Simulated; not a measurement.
**TaN (quintet): PBE, r2SCAN, PBE0, B3LYP, wB97M-V, B2PLYP over vertical spin and charge gaps, def2-TZVPP**

Aim: run TaN (quintet) with these functionals over vertical spin and charge gaps, and hold them against the top wave-function level at the same points.

Method: def2-TZVPP, all electrons in the functionals, frozen cores in the correlation of double hybrids and RPA; program: unnamed code, Gaussian basis.

To be run: PBE, r2SCAN, PBE0, B3LYP, wB97M-V, B2PLYP, at charge 0, quintet; charge 0, triplet; charge 0, septet; charge 1, quartet; charge 1, sextet.

10 further runs of the same task are left out: 5 for a known fault of the program, 5 set aside as unsound or not needed.

### Step 1. The geometry

The geometry is a PBE0/def2-TZVP stationary point (not a proven minimum). No spin-orbit coupling is included. Elements past krypton take def2 core potentials.

2 atoms, charge 0, spin multiplicity 5.

Atoms are counted from 1 here; the program's logs count them from 0.

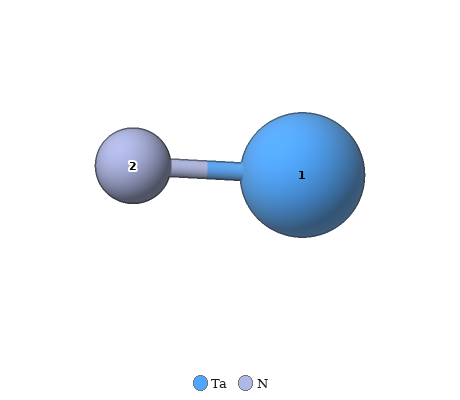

The geometry (tantalum blue, nitrogen light blue); atoms are numbered from 1 in the order of the file.

Geometry (Å):

```
Ta    0.0000    0.0000    0.0000
N     0.0000    0.0000    1.8196
```

No dispersion term is added; wB97M-V holds VV10 nonlocal correlation. B3LYP takes the VWN-RPA correlation.

The geometry shown and the zero of energy belong to the point charge 0, quintet. The yardstick, UCCSD(T), and other wave-function levels (R restricted, U unrestricted, valence and pair active spaces) come from earlier runs.

### Step 2. PBE, charge 0, quintet

Input file in.yaml:

```yaml
crystal:
  periodic: [false, false, false]
  atoms:
    - {symbol: Ta, position_ang: [0.000000, 0.000000, 0.000000]}
    - {symbol: N, position_ang: [0.000000, 0.000000, 1.819600]}
basis:
  gaussian: {orbitals: def2-TZVPP}
magnetization: {spin_polarized: true, initial_magnetization: 4}
hamiltonian: {xc: {name: PBE}}
output: {orbitals: {seedname: orbitals}}
```

Launch:

```
dft run in.yaml --threads 1 --pin off --events-out ev --progress --plain --max-ram 4096MiB --backend cpu
```

The log of the run (excerpt; [...] marks lines left out):

```text
Functional definition: PBE
  name "PBE"
  cite "Perdew, Burke & Ernzerhof, Phys. Rev. Lett. 77, 3865 (1996) doi:10.1103/PhysRevLett.77.3865"
  parent pbe
[...]
492 factors; their error is unknown
[...]
mean field -3035.90018263 eV, -111.5672739045 hartree, gradient 2.9e-6 eV, S^2 6.009723; 16 other end points of the search recorded, 0 dependent functions left out
reference -3035.90022353 eV, -111.5672754075 hartree; 12, 8 occupied and 75, 79 virtual orbitals, 492 factors
Total energy: -3035.90022353 eV, -111.5672754075 hartree
```

Run time: 16 s. Hardware: 1 thread of AMD EPYC 7R13, shared host; peak memory 0.26 GiB.

From the report: ⟨S²⟩ of the determinant 6.010 (pure quintet: 6.00).

### Step 3. PBE, charge 0, triplet

Edit in.yaml of step 2 so:

```diff
@@ -7,3 +7,3 @@
   gaussian: {orbitals: def2-TZVPP}
-magnetization: {spin_polarized: true, initial_magnetization: 4}
+magnetization: {spin_polarized: true, initial_magnetization: 2}
 hamiltonian: {xc: {name: PBE}}
```

Launched as before.

The log of the run (excerpt; [...] marks lines left out):

```text
Functional definition: PBE
  name "PBE"
  cite "Perdew, Burke & Ernzerhof, Phys. Rev. Lett. 77, 3865 (1996) doi:10.1103/PhysRevLett.77.3865"
  parent pbe
[...]
492 factors; their error is unknown
[...]
mean field -3037.75739270 eV, -111.6355251159 hartree, gradient 1.3e-5 eV, S^2 2.040081; 6 other end points of the search recorded, 0 dependent functions left out
reference -3037.75743240 eV, -111.6355265749 hartree; 11, 9 occupied and 76, 78 virtual orbitals, 492 factors
Total energy: -3037.75743240 eV, -111.6355265749 hartree
```

It took 11 s on 1 thread of AMD EPYC 7R13, shared host; peak memory 0.26 GiB.

From the report: ⟨S²⟩ of the determinant 2.040 (pure triplet: 2.00).

From charge 0, quintet: -179.2 kJ/mol.

### Step 4. PBE, charge 0, septet

Edit in.yaml of step 3 so:

```diff
@@ -7,3 +7,3 @@
   gaussian: {orbitals: def2-TZVPP}
-magnetization: {spin_polarized: true, initial_magnetization: 2}
+magnetization: {spin_polarized: true, initial_magnetization: 6}
 hamiltonian: {xc: {name: PBE}}
```

Launched as before.

The log of the run (excerpt; [...] marks lines left out):

```text
Functional definition: PBE
  name "PBE"
  cite "Perdew, Burke & Ernzerhof, Phys. Rev. Lett. 77, 3865 (1996) doi:10.1103/PhysRevLett.77.3865"
  parent pbe
[...]
492 factors; their error is unknown
[...]
mean field -3032.28498799 eV, -111.4344179521 hartree, gradient 6.9e-6 eV, S^2 12.003631; 13 other end points of the search recorded, 0 dependent functions left out
reference -3032.28502860 eV, -111.4344194444 hartree; 13, 7 occupied and 74, 80 virtual orbitals, 492 factors
Total energy: -3032.28502860 eV, -111.4344194444 hartree
```

Wall time 18 s (1 thread of AMD EPYC 7R13, shared host); peak memory 0.26 GiB.

From the report: ⟨S²⟩ of the determinant 12.004 (pure septet: 12.00).

From charge 0, quintet: +348.8 kJ/mol.

### Step 5. PBE, charge 1, quartet

Edit in.yaml of step 4 so:

```diff
@@ -7,3 +7,4 @@
   gaussian: {orbitals: def2-TZVPP}
-magnetization: {spin_polarized: true, initial_magnetization: 6}
+total_charge: 1
+magnetization: {spin_polarized: true, initial_magnetization: 3}
 hamiltonian: {xc: {name: PBE}}
```

Launched as before.

The log of the run (excerpt; [...] marks lines left out):

```text
Functional definition: PBE
  name "PBE"
  cite "Perdew, Burke & Ernzerhof, Phys. Rev. Lett. 77, 3865 (1996) doi:10.1103/PhysRevLett.77.3865"
  parent pbe
[...]
492 factors; their error is unknown
[...]
mean field -3028.38281785 eV, -111.2910158443 hartree, gradient 7.4e-6 eV, S^2 3.757781; 17 other end points of the search recorded, 0 dependent functions left out
reference -3028.38285627 eV, -111.2910172565 hartree; 11, 8 occupied and 76, 79 virtual orbitals, 492 factors
Total energy: -3028.38285627 eV, -111.2910172565 hartree
```

Run time: 31 s. Hardware: 1 thread of AMD EPYC 7R13, shared host; peak memory 0.26 GiB.

From the report: ⟨S²⟩ of the determinant 3.758 (pure quartet: 3.75).

From charge 0, quintet: +725.3 kJ/mol.

### Step 6. PBE, charge 1, sextet

Edit in.yaml of step 5 so:

```diff
@@ -8,3 +8,3 @@
 total_charge: 1
-magnetization: {spin_polarized: true, initial_magnetization: 3}
+magnetization: {spin_polarized: true, initial_magnetization: 5}
 hamiltonian: {xc: {name: PBE}}
```

Same command.

The log of the run (excerpt; [...] marks lines left out):

```text
Functional definition: PBE
  name "PBE"
  cite "Perdew, Burke & Ernzerhof, Phys. Rev. Lett. 77, 3865 (1996) doi:10.1103/PhysRevLett.77.3865"
  parent pbe
[...]
492 factors; their error is unknown
[...]
mean field -3026.08533405 eV, -111.2065848721 hartree, gradient 2.1e-6 eV, S^2 8.753281; 11 other end points of the search recorded, 0 dependent functions left out
reference -3026.08537467 eV, -111.2065863649 hartree; 12, 7 occupied and 75, 80 virtual orbitals, 492 factors
Total energy: -3026.08537467 eV, -111.2065863649 hartree
```

Run time: 12 s. Hardware: 1 thread of AMD EPYC 7R13, shared host; peak memory 0.26 GiB.

From the report: ⟨S²⟩ of the determinant 8.753 (pure sextet: 8.75).

From charge 0, quintet: +947.0 kJ/mol.

### Step 7. r2SCAN, charge 0, quintet

Input file in.yaml:

```yaml
crystal:
  periodic: [false, false, false]
  atoms:
    - {symbol: Ta, position_ang: [0.000000, 0.000000, 0.000000]}
    - {symbol: N, position_ang: [0.000000, 0.000000, 1.819600]}
basis:
  gaussian: {orbitals: def2-TZVPP}
magnetization: {spin_polarized: true, initial_magnetization: 4}
hamiltonian: {xc: {name: r2SCAN}}
```

Launched as before.

The log of the run (excerpt; [...] marks lines left out):

```text
Functional definition: r2SCAN
  name "r2SCAN"
  cite "Furness, Kaplan, Ning, Perdew & Sun, J. Phys. Chem. Lett. 11, 8208 (2020) doi:10.1021/acs.jpclett.0c02405"
  cite "Furness, Kaplan, Ning, Perdew & Sun, J. Phys. Chem. Lett. 11, 9248 (2020) doi:10.1021/acs.jpclett.0c03077"
  parent r2scan
[...]
492 factors; their error is unknown
[...]
mean field -3036.74692918 eV, -111.5983912665 hartree, gradient 2.2e-6 eV, S^2 6.018067; 14 other end points of the search recorded, 0 dependent functions left out
reference -3036.74694627 eV, -111.5983918943 hartree; 12, 8 occupied and 75, 79 virtual orbitals, 492 factors
Total energy: -3036.74694627 eV, -111.5983918943 hartree
```

Wall time 36 s (1 thread of AMD EPYC 7R13, shared host); peak memory 0.26 GiB.

From the report: ⟨S²⟩ of the determinant 6.018 (pure quintet: 6.00).

### Step 8. r2SCAN, charge 0, triplet

Edit in.yaml of step 7 so:

```diff
@@ -7,3 +7,3 @@
   gaussian: {orbitals: def2-TZVPP}
-magnetization: {spin_polarized: true, initial_magnetization: 4}
+magnetization: {spin_polarized: true, initial_magnetization: 2}
 hamiltonian: {xc: {name: r2SCAN}}
```

The command is unchanged.

The log of the run (excerpt; [...] marks lines left out):

```text
Functional definition: r2SCAN
  name "r2SCAN"
  cite "Furness, Kaplan, Ning, Perdew & Sun, J. Phys. Chem. Lett. 11, 8208 (2020) doi:10.1021/acs.jpclett.0c02405"
  cite "Furness, Kaplan, Ning, Perdew & Sun, J. Phys. Chem. Lett. 11, 9248 (2020) doi:10.1021/acs.jpclett.0c03077"
  parent r2scan
[...]
492 factors; their error is unknown
[...]
mean field -3038.38458838 eV, -111.6585741320 hartree, gradient 6.4e-5 eV, S^2 2.099788; 4 other end points of the search recorded, 0 dependent functions left out
reference -3038.38460539 eV, -111.6585747572 hartree; 11, 9 occupied and 76, 78 virtual orbitals, 492 factors
Total energy: -3038.38460539 eV, -111.6585747572 hartree
```

Run time: 8 s. Hardware: 1 thread of AMD EPYC 7R13, shared host; peak memory 0.26 GiB.

From the report: ⟨S²⟩ of the determinant 2.100 (pure triplet: 2.00).

From charge 0, quintet: -158.0 kJ/mol.

### Step 9. r2SCAN, charge 0, septet

Edit in.yaml of step 8 so:

```diff
@@ -7,3 +7,4 @@
   gaussian: {orbitals: def2-TZVPP}
-magnetization: {spin_polarized: true, initial_magnetization: 2}
+magnetization: {spin_polarized: true, initial_magnetization: 6}
 hamiltonian: {xc: {name: r2SCAN}}
+output: {forces: true}
```

Same command.

The log of the run (excerpt; [...] marks lines left out):

```text
Functional definition: r2SCAN
  name "r2SCAN"
  cite "Furness, Kaplan, Ning, Perdew & Sun, J. Phys. Chem. Lett. 11, 8208 (2020) doi:10.1021/acs.jpclett.0c02405"
  cite "Furness, Kaplan, Ning, Perdew & Sun, J. Phys. Chem. Lett. 11, 9248 (2020) doi:10.1021/acs.jpclett.0c03077"
  parent r2scan
[...]
492 factors; their error is unknown
[...]
mean field -3033.50453488 eV, -111.4792354736 hartree, gradient 4.5e-6 eV, S^2 12.007927; 22 other end points of the search recorded, 0 dependent functions left out
[...]
reference -3033.50455183 eV, -111.4792360964 hartree; 13, 7 occupied and 74, 80 virtual orbitals, 492 factors
Total energy: -3033.50455183 eV, -111.4792360964 hartree
Atom 0 at     0.000000     0.000000     0.000000 Å, force     0.000000     0.000000    -7.584107 eV/Å
Atom 1 at     0.000000     0.000000     1.819600 Å, force    -0.000000    -0.000000     7.584107 eV/Å
Dipole moment:    -0.073723    -0.000000    -0.182400 e Å
```

Run time: 61 s. Hardware: 1 thread of AMD EPYC 7R13, shared host; peak memory 0.26 GiB.

From the report: ⟨S²⟩ of the determinant 12.008 (pure septet: 12.00).

From charge 0, quintet: +312.8 kJ/mol.

### Step 10. r2SCAN, charge 1, quartet

Edit in.yaml of step 9 so:

```diff
@@ -7,3 +7,4 @@
   gaussian: {orbitals: def2-TZVPP}
-magnetization: {spin_polarized: true, initial_magnetization: 6}
+total_charge: 1
+magnetization: {spin_polarized: true, initial_magnetization: 3}
 hamiltonian: {xc: {name: r2SCAN}}
```

Launched as before.

The log of the run (excerpt; [...] marks lines left out):

```text
Functional definition: r2SCAN
  name "r2SCAN"
  cite "Furness, Kaplan, Ning, Perdew & Sun, J. Phys. Chem. Lett. 11, 8208 (2020) doi:10.1021/acs.jpclett.0c02405"
  cite "Furness, Kaplan, Ning, Perdew & Sun, J. Phys. Chem. Lett. 11, 9248 (2020) doi:10.1021/acs.jpclett.0c03077"
  parent r2scan
[...]
492 factors; their error is unknown
[...]
mean field -3029.24286459 eV, -111.3226219792 hartree, gradient 2.9e-6 eV, S^2 3.768140; 18 other end points of the search recorded, 0 dependent functions left out
[...]
reference -3029.24287861 eV, -111.3226224945 hartree; 11, 8 occupied and 76, 79 virtual orbitals, 492 factors
Total energy: -3029.24287861 eV, -111.3226224945 hartree
Atom 0 at     0.000000     0.000000     0.000000 Å, force    -0.000005    -0.000006     1.828022 eV/Å
Atom 1 at     0.000000     0.000000     1.819600 Å, force     0.000005     0.000006    -1.828022 eV/Å
Dipole moment:     0.054957    -0.039145    -0.729659 e Å
```

Run time: 66 s. Hardware: 1 thread of AMD EPYC 7R13, shared host; peak memory 0.26 GiB.

From the report: ⟨S²⟩ of the determinant 3.768 (pure quartet: 3.75).

From charge 0, quintet: +724.0 kJ/mol.

### Step 11. r2SCAN, charge 1, sextet

Edit in.yaml of step 10 so:

```diff
@@ -8,3 +8,3 @@
 total_charge: 1
-magnetization: {spin_polarized: true, initial_magnetization: 3}
+magnetization: {spin_polarized: true, initial_magnetization: 5}
 hamiltonian: {xc: {name: r2SCAN}}
```

Launched as before.

The log of the run (excerpt; [...] marks lines left out):

```text
Functional definition: r2SCAN
  name "r2SCAN"
  cite "Furness, Kaplan, Ning, Perdew & Sun, J. Phys. Chem. Lett. 11, 8208 (2020) doi:10.1021/acs.jpclett.0c02405"
  cite "Furness, Kaplan, Ning, Perdew & Sun, J. Phys. Chem. Lett. 11, 9248 (2020) doi:10.1021/acs.jpclett.0c03077"
  parent r2scan
[...]
492 factors; their error is unknown
[...]
mean field -3027.21096823 eV, -111.2479511651 hartree, gradient 8.4e-6 eV, S^2 8.756495; 11 other end points of the search recorded, 0 dependent functions left out
[...]
reference -3027.21098283 eV, -111.2479517016 hartree; 12, 7 occupied and 75, 80 virtual orbitals, 492 factors
Total energy: -3027.21098283 eV, -111.2479517016 hartree
Atom 0 at     0.000000     0.000000     0.000000 Å, force     0.000000     0.000000    -5.977920 eV/Å
Atom 1 at     0.000000     0.000000     1.819600 Å, force    -0.000000    -0.000000     5.977920 eV/Å
Dipole moment:    -0.000000     0.000000    -0.442940 e Å
```

Wall time 42 s (1 thread of AMD EPYC 7R13, shared host); peak memory 0.26 GiB.

From the report: ⟨S²⟩ of the determinant 8.756 (pure sextet: 8.75).

From charge 0, quintet: +920.1 kJ/mol.

### Step 12. PBE0, charge 0, quintet

Input file in.yaml:

```yaml
crystal:
  periodic: [false, false, false]
  atoms:
    - {symbol: Ta, position_ang: [0.000000, 0.000000, 0.000000]}
    - {symbol: N, position_ang: [0.000000, 0.000000, 1.819600]}
basis:
  gaussian: {orbitals: def2-TZVPP}
magnetization: {spin_polarized: true, initial_magnetization: 4}
hamiltonian: {xc: {name: PBE0}}
output: {orbitals: {seedname: orbitals}}
```

The command is unchanged.

The log of the run (excerpt; [...] marks lines left out):

```text
Functional definition: PBE0
  name "PBE0"
  cite "Adamo & Barone, J. Chem. Phys. 110, 6158 (1999) doi:10.1063/1.478522"
  cite "Perdew, Burke & Ernzerhof, Phys. Rev. Lett. 77, 3865 (1996) doi:10.1103/PhysRevLett.77.3865"
  parent pbe
[...]
563 factors; their error is unknown
[...]
mean field -3034.56532418 eV, -111.5182187613 hartree, gradient 8.3e-6 eV, S^2 6.013552; 3 other end points of the search recorded, 0 dependent functions left out
reference -3034.56535481 eV, -111.5182198871 hartree; 12, 8 occupied and 75, 79 virtual orbitals, 563 factors
Total energy: -3034.56535481 eV, -111.5182198871 hartree
```

Wall time 5.5 s (1 thread of AMD EPYC 7R13, shared host); peak memory 0.26 GiB.

From the report: ⟨S²⟩ of the determinant 6.014 (pure quintet: 6.00).

Orbitals, density, ELF and potential are computed afterwards from the orbital file.

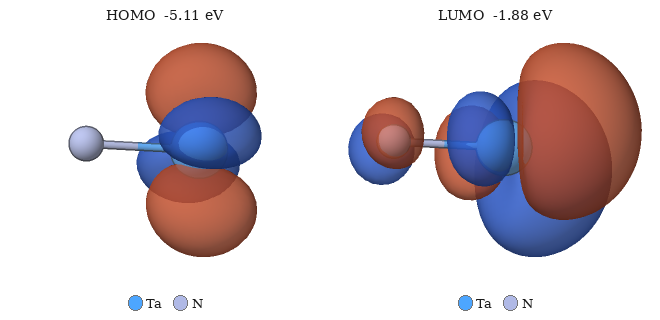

Frontier orbitals at PBE0/def2-TZVPP (alpha spin); each surface holds 70 % of the orbital's density, blue and red mark the sign.

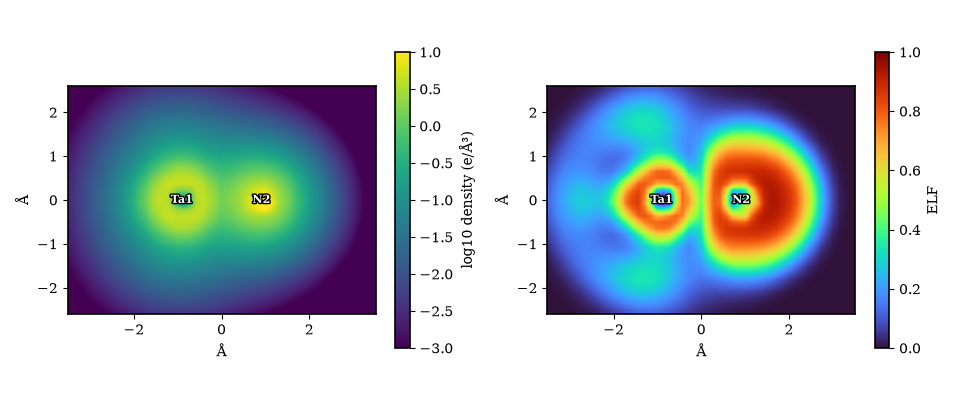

Density (left) and ELF (right) in a plane through or near 2 of the atoms.

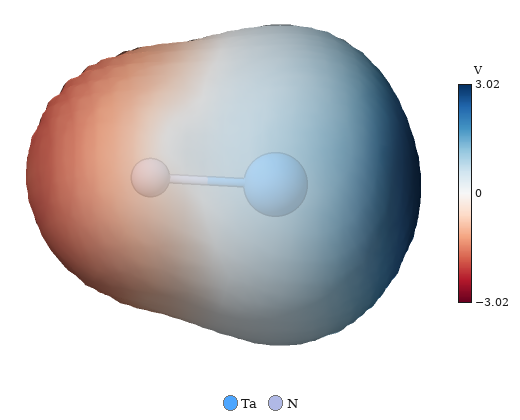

The potential that a unit positive charge feels on the 0.002 e/bohr³ surface, from -1.87 V near N2 to 3.02 V near Ta1.

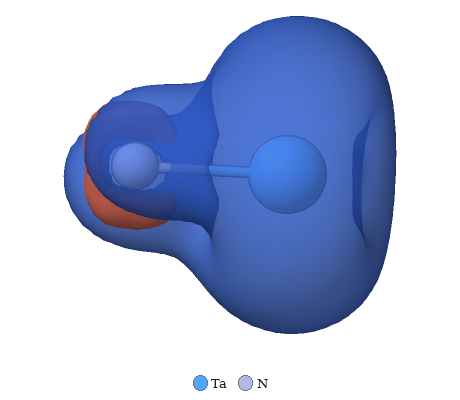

Spin density at ±0.04 e/Å³ (alpha excess blue, beta excess red).

### Step 13. PBE0, charge 0, triplet

Edit in.yaml of step 12 so:

```diff
@@ -7,3 +7,3 @@
   gaussian: {orbitals: def2-TZVPP}
-magnetization: {spin_polarized: true, initial_magnetization: 4}
+magnetization: {spin_polarized: true, initial_magnetization: 2}
 hamiltonian: {xc: {name: PBE0}}
```

Launched as before.

The log of the run (excerpt; [...] marks lines left out):

```text
Functional definition: PBE0
  name "PBE0"
  cite "Adamo & Barone, J. Chem. Phys. 110, 6158 (1999) doi:10.1063/1.478522"
  cite "Perdew, Burke & Ernzerhof, Phys. Rev. Lett. 77, 3865 (1996) doi:10.1103/PhysRevLett.77.3865"
  parent pbe
[...]
563 factors; their error is unknown
[...]
mean field -3036.09264978 eV, -111.5743469418 hartree, gradient 5.0e-5 eV, S^2 2.104280; 2 other end points of the search recorded, 0 dependent functions left out
reference -3036.09267962 eV, -111.5743480384 hartree; 11, 9 occupied and 76, 78 virtual orbitals, 563 factors
Total energy: -3036.09267962 eV, -111.5743480384 hartree
```

Run time: 2.2 s. Hardware: 1 thread of AMD EPYC 7R13, shared host; peak memory 0.26 GiB.

From the report: ⟨S²⟩ of the determinant 2.104 (pure triplet: 2.00).

From charge 0, quintet: -147.4 kJ/mol.

### Step 14. PBE0, charge 0, septet

Input file in.yaml:

```yaml
crystal:
  periodic: [false, false, false]
  atoms:
    - {symbol: Ta, position_ang: [0.000000, 0.000000, 0.000000]}
    - {symbol: N, position_ang: [0.000000, 0.000000, 1.819600]}
basis:
  gaussian: {orbitals: def2-TZVPP}
magnetization: {spin_polarized: true, initial_magnetization: 6}
hamiltonian: {xc: {name: PBE0}}
output: {forces: true, orbitals: {seedname: orbitals}}
```

Launched as before.

The log of the run (excerpt; [...] marks lines left out):

```text
Functional definition: PBE0
  name "PBE0"
  cite "Adamo & Barone, J. Chem. Phys. 110, 6158 (1999) doi:10.1063/1.478522"
  cite "Perdew, Burke & Ernzerhof, Phys. Rev. Lett. 77, 3865 (1996) doi:10.1103/PhysRevLett.77.3865"
  parent pbe
[...]
563 factors; their error is unknown
[...]
mean field -3031.40385199 eV, -111.4020368013 hartree, gradient 9.1e-6 eV, S^2 12.004802; 3 other end points of the search recorded, 0 dependent functions left out
[...]
reference -3031.40388239 eV, -111.4020379183 hartree; 13, 7 occupied and 74, 80 virtual orbitals, 563 factors
Total energy: -3031.40388239 eV, -111.4020379183 hartree
Atom 0 at     0.000000     0.000000     0.000000 Å, force     0.000000    -0.000000    -8.502303 eV/Å
Atom 1 at     0.000000     0.000000     1.819600 Å, force    -0.000000     0.000000     8.502303 eV/Å
Dipole moment:    -0.000000     0.000000    -0.244642 e Å
```

Run time: 5.5 s. Hardware: 1 thread of AMD EPYC 7R13, shared host; peak memory 0.26 GiB.

From the report: ⟨S²⟩ of the determinant 12.005 (pure septet: 12.00).

From charge 0, quintet: +305.0 kJ/mol.

Orbitals, density, ELF and potential are computed afterwards from the orbital file.

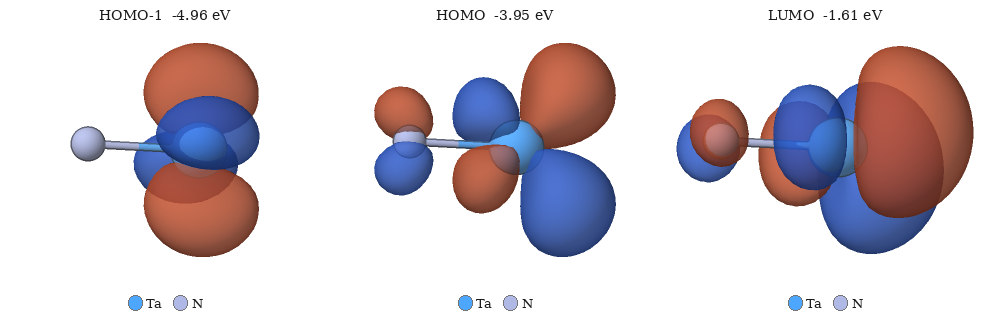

PBE0/def2-TZVPP orbitals (alpha spin) near the gap, drawn at the value that encloses 70 % of each; the two colours are the two signs.

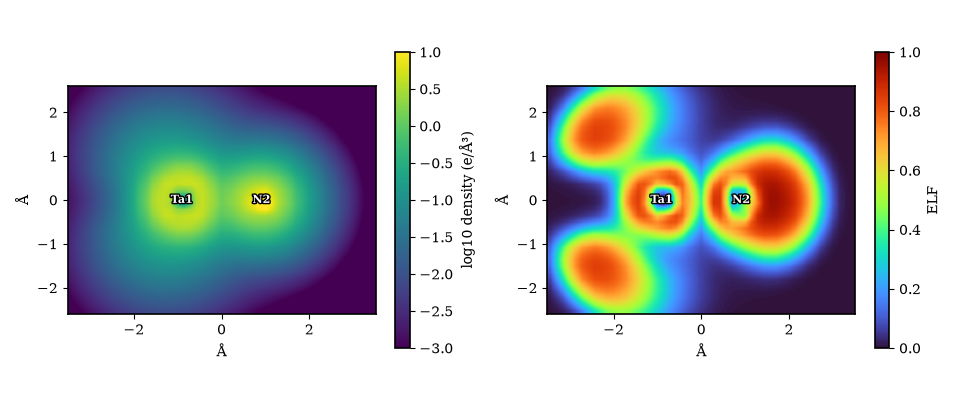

Density (left) and ELF (right) in a plane through or near 2 of the atoms.

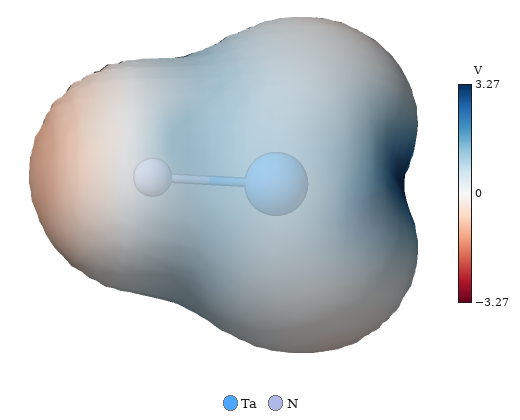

The potential that a unit positive charge feels on the 0.002 e/bohr³ surface, from -1.03 V near N2 to 3.27 V near Ta1.

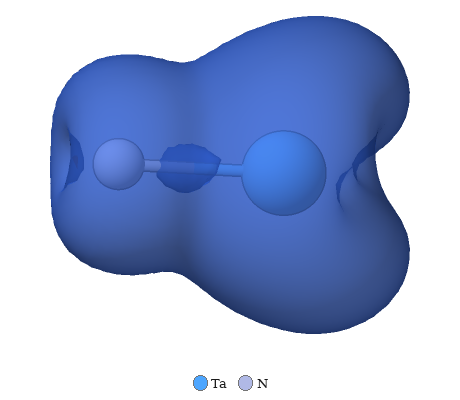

Spin density at ±0.07 e/Å³ (alpha excess blue, beta excess red).

[end of part 1 of 3]
